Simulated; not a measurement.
Run report: C$_{2}$H$_{5}$B, single-point calculation

- system: C$_{2}$H$_{5}$B
- method: RKS PBE0-D4/def2-TZVPP

The geometry comes from this level: PBE0-D4/def2-TZVP.

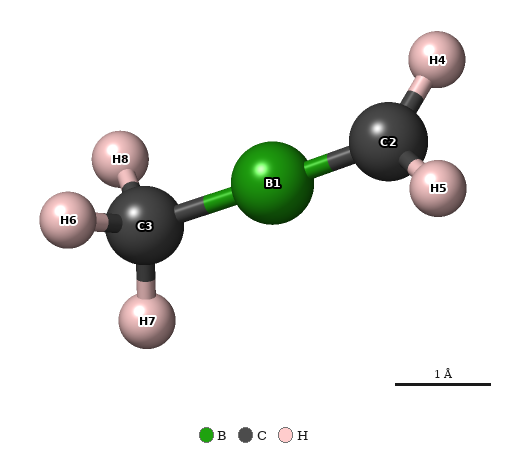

**Figure 1.** The structure as given in the input (ball-and-stick view, seen at a tilt; atoms are numbered from 1 in the order of the input).

Input:
```yaml
crystal:
  periodic: [false, false, false]
  atoms:
    - {symbol: B, position_ang: [-0.114356, 0.616244, -0.389361]}
    - {symbol: C, position_ang: [1.124829, 1.206742, -0.248590]}
    - {symbol: C, position_ang: [-1.498111, 0.002982, -0.566190]}
    - {symbol: H, position_ang: [1.334408, 2.209394, -0.608001]}
    - {symbol: H, position_ang: [1.961238, 0.705690, 0.228316]}
    - {symbol: H, position_ang: [-1.992694, -0.220345, 0.381746]}
    - {symbol: H, position_ang: [-1.494765, -0.888944, -1.196699]}
    - {symbol: H, position_ang: [-2.113401, 0.754298, -1.078437]}
basis:
  gaussian: {orbitals: def2-TZVPP}
hamiltonian: {xc: pbe0, dispersion: d4}
output: {orbitals: {seedname: orbitals}}
```

Machine: 4 threads of Arm Neoverse V1, 23 GiB of memory available, shared host.

Launch command:
```bash
dft run in.yaml --threads 4 --pin off --events-out ev --progress --plain --max-ram 9574MiB
```

The program's output:
```
Functional definition: PBE0
  name "PBE0"
  cite "Adamo & Barone, J. Chem. Phys. 110, 6158 (1999) doi:10.1063/1.478522"
  cite "Perdew, Burke & Ernzerhof, Phys. Rev. Lett. 77, 3865 (1996) doi:10.1103/PhysRevLett.77.3865"
  parent pbe
  parameter a = 0.25
  parameter kappa = 0.804
  parameter beta = 0.06672455060314922
  exchange = (1 - a)*pbe_x(kappa = kappa, mu = beta*pi^2/3) + a*exact_x
  correlation = pbe_c(beta = beta)
824 factors; their error is unknown
mean field evaluation 1: about -2818.0636 eV, gradient 6.5e1 eV
mean field evaluation 2: about -2814.9368 eV, gradient 6.8e1 eV
mean field evaluation 4: about -2827.7218 eV, gradient 4.3e0 eV
mean field evaluation 8: about -2827.7680 eV, gradient 2.6e-2 eV
mean field evaluation 16: about -2827.7621 eV, gradient 4.6e-5 eV
mean field -2827.76208044 eV, -103.9183397303 hartree, gradient 4.6e-5 eV, S^2 0.000000; 0 other end points of the search recorded, 0 dependent functions left out
reference -2827.76210903 eV, -103.9183407809 hartree; 11, 11 occupied and 152, 152 virtual orbitals, 824 factors
Total energy: -2827.84459128 eV, -103.9213719477 hartree
```

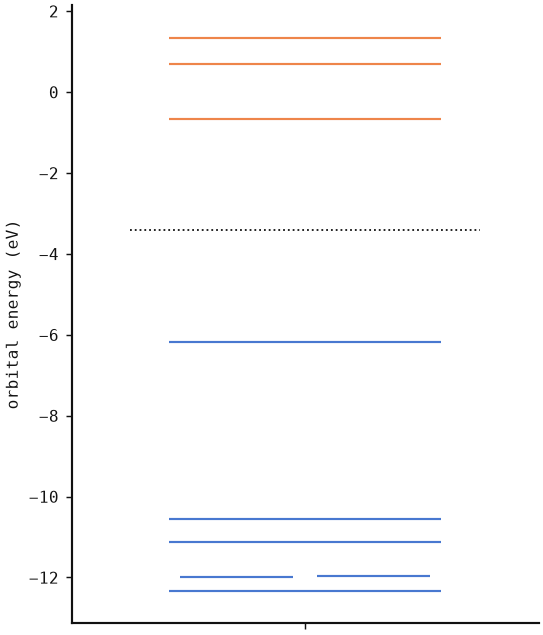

**Figure 2.** Orbital energies near the frontier; the dotted line parts filled from empty levels, and levels within 0.02 eV of each other stand side by side. Highest filled −6.18 eV, lowest empty −0.66 eV, 5.52 eV apart.

Summary:

- outcome: converged
- total energy: −2827.8446 eV
- mean-field energy: −2827.7621 eV
- dispersion energy: −0.0825 eV
- SCF solution under orbital rotations: stable
- HOMO: −6.18 eV
- LUMO: −0.66 eV
- wall time: 0.85 s (CPU time 3 s)
- peak memory: 0.52 GiB
